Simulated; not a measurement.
# A failed many-body run on AgSbO3 (Fd-3m)

Aim: the G0W0 gap of AgSbO3 (Fd-3m). The first input has a fault.

Method: G0W0 on LDA, plane waves, PAW.

In doubt: one-shot GW on d or f shells is unsure, so the values of those runs are not to be relied on.

## Step 1: The structure

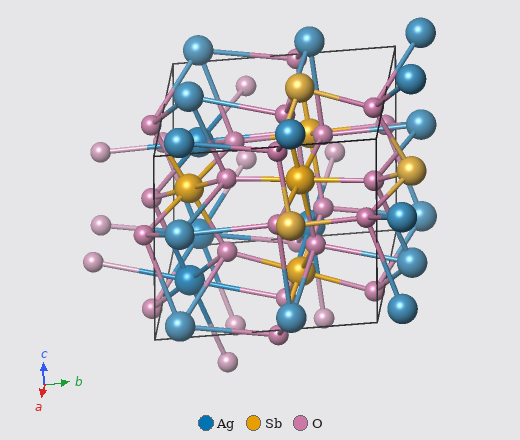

Start, viewed slightly off an axis; silver blue, antimony orange, oxygen pink. Some periodic images of atoms are drawn too.

The cell and positions come from the Crystallography Open Database and are kept as given unless a step says otherwise. Spin-orbit coupling is left out unless a step names it. The default PAW set here is soft_2. Its files were made with PBE.

## Step 2: First try

input.yaml

```yaml
crystal:
  lattice:
    - [0.0, 5.12212, 5.12212]
    - [5.12212, 0.0, 5.12212]
    - [5.12212, 5.12212, 0.0]
  atoms:
    - { symbol: Ag, position: [0.125, 0.125, 0.125] }
    - { symbol: Ag, position: [0.625, 0.125, 0.125] }
    - { symbol: Ag, position: [0.125, 0.125, 0.625] }
    - { symbol: Ag, position: [0.125, 0.625, 0.125] }
    - { symbol: Sb, position: [0.625, 0.625, 0.625] }
    - { symbol: Sb, position: [0.125, 0.625, 0.625] }
    - { symbol: Sb, position: [0.625, 0.625, 0.125] }
    - { symbol: Sb, position: [0.625, 0.125, 0.625] }
    - { symbol: O, position: [0.551006, 0.948994, 0.948994] }
    - { symbol: O, position: [0.698994, 0.301006, 0.698994] }
    - { symbol: O, position: [0.948994, 0.551006, 0.551006] }
    - { symbol: O, position: [0.301006, 0.698994, 0.301006] }
    - { symbol: O, position: [0.948994, 0.551006, 0.948994] }
    - { symbol: O, position: [0.698994, 0.698994, 0.301006] }
    - { symbol: O, position: [0.551006, 0.948994, 0.551006] }
    - { symbol: O, position: [0.301006, 0.301006, 0.698994] }
    - { symbol: O, position: [0.698994, 0.301006, 0.301006] }
    - { symbol: O, position: [0.948994, 0.948994, 0.551006] }
    - { symbol: O, position: [0.301006, 0.698994, 0.698994] }
    - { symbol: O, position: [0.551006, 0.551006, 0.948994] }
kpoints:
  mp_grid: { grid: [2, 2, 2] }
hamiltonian:
  xc: lda
scf:
  occupations: { method: fixed }
gw:
  n_empty_bands: 436
  ecut_chi: 10
  qp_bands: [v4, c4]
  qp_kpoints: band_edges
  screening: { model: contour_deformation }
```

Command:

```console
> dft run input.yaml --threads 24 --pin off --max-ram 82944MiB --backend cuda --events-out ev --progress --plain --runs-dir out --devices 1 --max-vram 78GiB
```

Numbers of over 12 decimals in the logs are rounded to 6 here.

The log of the run:

```text
GPUs: using 1 of 1 available (devices: 1).
Engine: dft, aarch64-unknown-linux-gnu
Pseudopotentials: kind: paw
Pseudopotential: Ag, paw, valence charge 19, recommended cutoff 420 eV (normal), Ag.paw
Pseudopotential: Sb, paw, valence charge 15, recommended cutoff 420 eV (normal), Sb.paw
Pseudopotential: O, paw, valence charge 6, recommended cutoff 420 eV (normal), O.paw
Functional definition: SPW92
  exchange = slater_x
  correlation = pw_c
[...]
Crystal: 20 atoms, lattice volume = 268.769 Å³
Basis set: ecut = 420 eV, 5209 PW (Γ)
Bands: 125, of which v1, the nominal top of the filled ones, is band 104 counted from 1 (103 counted from 0)
Symmetry: 48 space group operations
Space group: Fd-3m (ITA 227), of the structure as read, at distance tolerance 6.5e-5 Å
k-points: 3 of 8
Non-local potential: Ag, projectors of the file, l = 0: 3, l = 1: 2, l = 2: 2, l = 3: 1
Non-local potential: Sb, projectors of the file, l = 0: 2, l = 1: 2, l = 2: 2, l = 3: 2
Non-local potential: O, projectors of the file, l = 0: 2, l = 1: 2, l = 2: 1
PAW form: soft (Blöchl's): semilocal exchange-correlation on the pseudo side does not see the compensation charge
PAW frozen core: Ag, regenerated for the run's functional, and the local potential with it (the file was generated under x = pbe(κ = 0.804, μ = 0.219515), c = pbe(β = 0.066725))
PAW frozen core: Sb, regenerated for the run's functional, and the local potential with it (the file was generated under x = pbe(κ = 0.804, μ = 0.219515), c = pbe(β = 0.066725))
PAW frozen core: O, regenerated for the run's functional, and the local potential with it (the file was generated under x = pbe(κ = 0.804, μ = 0.219515), c = pbe(β = 0.066725))
PAW one-centre angular grid: Ag, 590 points (default); XC on 64 Gauss nodes
PAW one-centre angular grid: Sb, 590 points (default); XC on 64 Gauss nodes
PAW one-centre angular grid: O, 110 points (default); XC on 64 Gauss nodes
Initial density: superposition of atomic densities (neutral atoms: chi_scale 0, normalization atom), corrected by the library's trained network
Initial wavefunctions: pseudopotential atomic-orbital guess
[...]
Functional: x = slater, c = lda
SCF iter   1: F=—  HF=-61827.770398 eV  |F-HF|=—  |Δ(HF+E_count)|=         —  Δρ=1.69e-2  dr2=6.41e-1  ethr=1.77e-3  ⟨swp⟩=4.0  Hψ=1318  notcnv=0  defer=57
preconditioner: auto → Resta (q_TF=auto, 2.614 Å⁻¹)  ε∞=4.0  [insulator: Δε(μ)=0.229 eV  Ē_g=17.418 eV  n_scr=64 (ndim 8)  ℏωp=30.0 eV  f_vac=0.075  ε∞_Penn≈4.0]
SCF iter   2: F=—  HF=-61827.585874 eV  |F-HF|=—  |Δ(HF+E_count)|=   1.85e-1  Δρ=4.12e-3  dr2=2.02e-2  ethr=3.08e-4  ⟨swp⟩=2.0  Hψ=593  notcnv=0  defer=57
SCF iter   3: F=—  HF=-61827.579214 eV  |F-HF|=—  |Δ(HF+E_count)|=   6.66e-3  Δρ=1.92e-3  dr2=5.02e-3  ethr=9.71e-6  ⟨swp⟩=2.0  Hψ=605  notcnv=0  defer=57
SCF iter   4: F=—  HF=-61827.577373 eV  |F-HF|=—  |Δ(HF+E_count)|=   1.84e-3  Δρ=2.94e-4  dr2=2.13e-4  ethr=2.41e-6  ⟨swp⟩=3.0  Hψ=636  notcnv=0  defer=57
SCF iter   5: F=—  HF=-61827.577335 eV  |F-HF|=—  |Δ(HF+E_count)|=   3.80e-5  Δρ=1.23e-4  dr2=3.38e-5  ethr=1.02e-7  ⟨swp⟩=2.0  Hψ=634  notcnv=0  defer=40
SCF iter   6: F=—  HF=-61827.577334 eV  |F-HF|=—  |Δ(HF+E_count)|=   1.50e-6  Δρ=3.35e-5  dr2=3.51e-6  ethr=1.62e-8  ⟨swp⟩=2.0  Hψ=634  notcnv=0  defer=40
SCF iter   7: F=—  HF=-61827.577334 eV  |F-HF|=—  |Δ(HF+E_count)|=   4.79e-7  Δρ=7.01e-6  dr2=1.61e-7  ethr=1.69e-9  ⟨swp⟩=2.0  Hψ=399  notcnv=0  defer=40
SCF iter   8: F=-61827.577334 eV  HF=-61827.577334 eV  |F-HF|=2.47e-10  |Δ(HF+E_count)|=   3.13e-8  Δρ=1.19e-6  dr2=3.58e-9  ethr=4.81e-11  ⟨swp⟩=11.3  Hψ=1479  notcnv=0
SCF 1 converged in 8 iterations: F = -61827.577334 eV  dr2 = 3.58e-9
[...]
NSCF: frozen V_eff on 3 k-points
[...]
SCF converged after 8 iterations
[...]
k-point 2: bands = ["-79.6181", "-79.6181", "-79.6180", "-79.6180", "-43.3677", "-43.3677", "-43.3645", "-43.3645", "-43.1333", "-43.1333", "-43.1325", "-43.1325", "-43.1322", "-43.1322", "-43.1314", "-43.1314", "-19.6905", "-19.6905", "-19.6252", "-19.6252", "-19.6225", "-19.6225", "-19.5570", "-19.5570", "-19.3804", "-19.3804", "-19.3642", "-19.3642", "-19.3557", "-19.3557", "-19.3504", "-19.3504", "-19.3441", "- [...]
--- G₀W₀: contour deformation, 8 samples at zero and on the imaginary axis and 2 off it, 8 q-points, 436 empty bands' worth ---
  eigenvalues of the whole cell's RPA ε∞ on this k-mesh (on a slab, of 1 + 4πα/V) = 5.4326, 5.4326, 5.4326; static W/v taken at q = 0 is 0.184075
  bands read: the sum over 540 bands ends inside a degenerate multiplet in 1 slot, whose members it reads at an even weight; the widest, k=0: bands 540 to 542 (counted from 1) at 1/3 each
  gw.qp_kpoints: band_edges: 3 of 3 stored k-points solved, in 1 pass; an edge of the gap read off the rows below is read off those points alone
  `?` marks the rows in doubt; gw_qp.tsv's column doubts and the gw_qp event give each row's grounds
    ik  band        ε_KS         Σx   Σc(E_QP)       V_xc       Z   E_QP_lin       E_QP  E_QP is
     0   101      9.2500   -32.4237     4.1504   -26.7111  0.8070     7.6134     7.6877  root
     0   102      9.3574   -32.0031     4.2971   -26.0744  0.8073     7.6372     7.7258  root
     0   103      9.3574   -32.0031     4.2971   -26.0744  0.8073     7.6372     7.7258  root
     0   104      9.3574   -32.0031     4.2971   -26.0744  0.8073     7.6372     7.7258  root
     0   105      9.7209   -14.6273    -3.0138   -18.9446  0.8376    11.0541    11.0245  root
     0   106     12.0854    -4.8603    -3.4959    -9.2958  0.8310    13.0413    13.0250  root
     0   107     12.2230   -13.3232    -3.5945   -18.4614  0.8281    13.8233    13.7666  root
     0   108     14.4469   -11.0926    -4.2712   -17.1663  0.8105    16.3508    16.2495  root ?
     1   101      9.2078   -32.2095     4.1758   -26.4727  0.8063     7.5719     7.6469  root
     1   102      9.2493   -32.4641     4.2466   -26.5941  0.8057     7.5437     7.6259  root
     1   103      9.2493   -32.4641     4.2466   -26.5941  0.8057     7.5437     7.6259  root
     1   104      9.3529   -31.6999     4.2706   -25.8316  0.8077     7.6727     7.7552  root
     1   105     11.8397   -12.8380    -3.3324   -17.5138  0.8283    13.2204    13.1831  root
     1   106     12.0369   -13.6708    -3.2601   -17.8919  0.8222    13.0158    12.9979  root
     1   107     12.7303   -12.2500    -3.5616   -17.2589  0.8236    14.2266    14.1777  root
     1   108     13.5611   -15.2698    -3.8336   -21.0596  0.8221    15.6415    15.5174  root ?
[...]
2   104      9.3027   -32.1796     4.2193   -26.3786  0.8074     7.6395     7.7211  root
     2   105     12.1894   -12.9705    -3.3780   -17.4508  0.8229    13.3169    13.2917  root
     2   106     12.1894   -12.9705    -3.3780   -17.4508  0.8229    13.3169    13.2917  root
     2   107     13.0422   -14.5674    -3.6915   -20.0717  0.8242    14.9492    14.8549  root
     2   108     13.0422   -14.5674    -3.6915   -20.0717  0.8242    14.9492    14.8549  root
```

Wall time 3 s (1 × NVIDIA GB200 (shared by 2 runs) with 24 threads of Arm Neoverse V2, shared host); peak memory 1.6 GiB; 8.5 s of CPU time.

In the SCF lines HF is the Harris–Foulkes energy and dr2 the Hartree energy of the density residual, in eV; the loop may stop once dr2 is under the threshold and the program's other checks hold. Hψ counts applications of the Hamiltonian.

**Diagnosis.**

The run ended normally, though the input holds a fault or crude settings.

The fault: screening cutoff of 10 eV. Nearly all local fields and short-range correlation are left out.

It printed a gap of 3.27 eV, which is an artefact of the settings.

## Step 3: A better input

G0W0 replaces the xc potential by the self-energy, built once from these orbitals. Only a window of levels is corrected, while the sums run over the empty bands that the input names.

Changes to input.yaml since step 2:

```diff
@@ -33,4 +33,4 @@
 gw:
-  n_empty_bands: 436
-  ecut_chi: 10
+  n_empty_bands: 420
+  ecut_chi: 78
   qp_bands: [v4, c4]
```

The log of the run:

```text
GPUs: using 1 of 1 available (devices: 1).
[...]
Crystal: 20 atoms, lattice volume = 268.769 Å³
Basis set: ecut = 420 eV, 5209 PW (Γ)
Bands: 125, of which v1, the nominal top of the filled ones, is band 104 counted from 1 (103 counted from 0)
[... 1 set-up line as in the run before ...]
[...]
k-points: 3 of 8
[...]
SCF iter   1: F=—  HF=-61827.770398 eV  |F-HF|=—  |Δ(HF+E_count)|=         —  Δρ=1.69e-2  dr2=6.41e-1  ethr=1.77e-3  ⟨swp⟩=4.0  Hψ=1318  notcnv=0  defer=57
[...]
SCF iter   8: F=-61827.577334 eV  HF=-61827.577334 eV  |F-HF|=2.47e-10  |Δ(HF+E_count)|=   3.13e-8  Δρ=1.19e-6  dr2=3.58e-9  ethr=4.81e-11  ⟨swp⟩=11.3  Hψ=1479  notcnv=0
SCF 1 converged in 8 iterations: F = -61827.577334 eV  dr2 = 3.58e-9
[...]
NSCF: frozen V_eff on 3 k-points
[...]
SCF converged after 8 iterations
[...]
0   101      9.2500   -32.4237     5.2353   -26.7111  0.7369     8.7659     8.7727  root
     0   102      9.3574   -32.0031     5.4521   -26.0744  0.7363     8.8747     8.8809  root
     0   103      9.3574   -32.0031     5.4521   -26.0744  0.7363     8.8747     8.8809  root
     0   104      9.3574   -32.0031     5.4521   -26.0744  0.7363     8.8747     8.8809  root
     0   105      9.7209   -14.6273    -3.2733   -18.9446  0.8011    10.7807    10.7649  root
     0   106     12.0854    -4.8603    -3.8230    -9.2958  0.8116    12.7048    12.6979  root
     0   107     12.2230   -13.3232    -3.7901   -18.4614  0.7903    13.6104    13.5710  root
     0   108     14.4469   -11.0926    -4.7116   -17.1663  0.7764    15.8685    15.8090  root
[...]
2   105     12.1894   -12.9705    -3.3979   -17.4508  0.7840    13.2955    13.2718  root
     2   106     12.1894   -12.9705    -3.3979   -17.4508  0.7840    13.2955    13.2718  root
     2   107     13.0422   -14.5674    -3.9633   -20.0717  0.7825    14.6420    14.5831  root
     2   108     13.0422   -14.5674    -3.9633   -20.0717  0.7825    14.6420    14.5831  root
```

Run time: 2.6 s. Hardware: 1 × NVIDIA GB200 (shared by 2 runs) with 24 threads; peak memory 1.5 GiB.

This step gave:

| Quantity | Value |
| --- | --- |
| bands summed | 524 |
| RPA ε∞ on this mesh (eigenvalues) | 5.200, 5.200, 5.200 |
| plane waves in the screening matrix | 411 |
| q-points in the mesh | 8 |
| G0W0 gap on the mesh | 1.861 eV |
| k of the valence top | 0, 0, -0.5 |
| k of the conduction bottom | 0, 0, 0 |
| starting gap on the mesh | 0.3636 eV |
| Z at the valence top | 0.7364 |
| Z at the conduction bottom | 0.8011 |
| least direct G0W0 gap on the computed points | 1.884 eV |

The gap on the mesh goes from 0.36 eV to 1.86 eV, a correction of +1.50 eV. Between the two edge states, bare exchange in place of the xc potential would open the gap by 10.19 eV, and correlation takes back 8.69 eV.

## Step 4: Summary of results

| Item | Value |
| --- | --- |
| first try | converged after 3 s |
| better run | G0W0 gap on the mesh 1.86 eV (2×2×2 mesh, 420 empty bands, screening to 78 eV) |

**Reading.** The second run differs in: empty bands and screening cutoff (eV). Bands and cutoff are finite, so the gap is not at the basis limit. The miss can reach some tenths of an eV and take either sign; the mesh is an error of its own. The 2×2×2 mesh is coarse for this cell (its supercell is 14 Å along the shortest edge). The RPA ε∞ on it, from the LDA start, is 5.20; such meshes misread the long-range screening, most where the gap is narrow. A d shell, filled or nearly so, lies near the gap. One-shot GW converges very slowly in bands there, not always from below, and on a semilocal start the gap tends to come out low; starts rich in exact exchange can overshoot instead. The many-body steps are scalar-relativistic: spin-orbit coupling is not in them.

[Paths, hosts, dates, memory and timing lines, banners, echoed tables and standing remarks are left out of the program output.]

[Logs are printed without paths, hosts, clocks, repeated set-up lines and the standing remarks that a program may print on its own settings, such as how far it seeks lower states.]

[Runs of the session that timed out or met a known fault of the program may be left out.]

[Cells called generated may have been cut or substituted from an entry of the Crystallography Open Database or the Materials Project.]

[Hosts, paths, dates, database ids (printed as entryN), source tags and the programs' standing remarks are cut or masked in the printed files.]
